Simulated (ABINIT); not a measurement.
# The band structure of SrZrO₃

SrZrO₃, tetragonal, space group P4mm (No. 99), a = 4.177 Å and c = 4.275 Å. The bands below were computed with PBEsol in ABINIT (a plane-wave cutoff of 980 eV). Dots are the computed points. Zero is the top of the valence band.

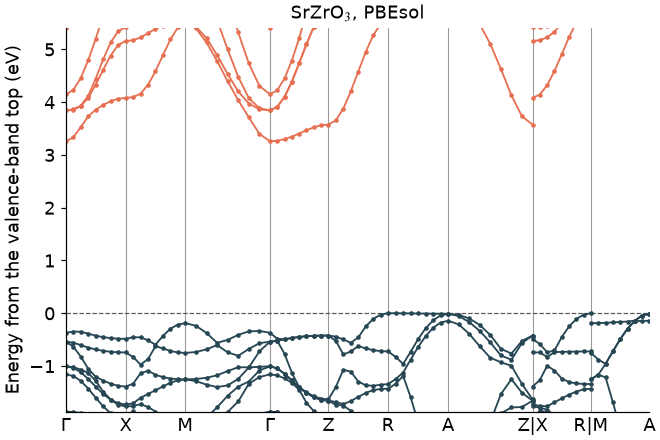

**Where on the path does the valence band peak?** At R.

**Where is the bottom of the conduction band?** At Γ.

**Is the gap on this path direct, and how large is it?** Indirect, 3.26 eV; the smallest vertical gap is 3.63 eV.

PBEsol as a rule gives too small a gap, so the measured one is probably larger. The structure is taken as given: this run doesn't tell whether it is the form that the compound takes at room conditions.

Measured cost of this study's runs, whether or not they are used above (ABINIT, PBEsol, SrZrO3, 5 atoms, cutoff 36 Ha), all on 4 MPI ranks of Arm Neoverse V1, shared host:

| run | k-mesh | wall time |
| --- | --- | --- |
| SCF | 6×6×6 | 77 s |
| bands | – | 77 s |

Each time is that of one step. Some steps read the files of earlier runs, which need not all be listed here.
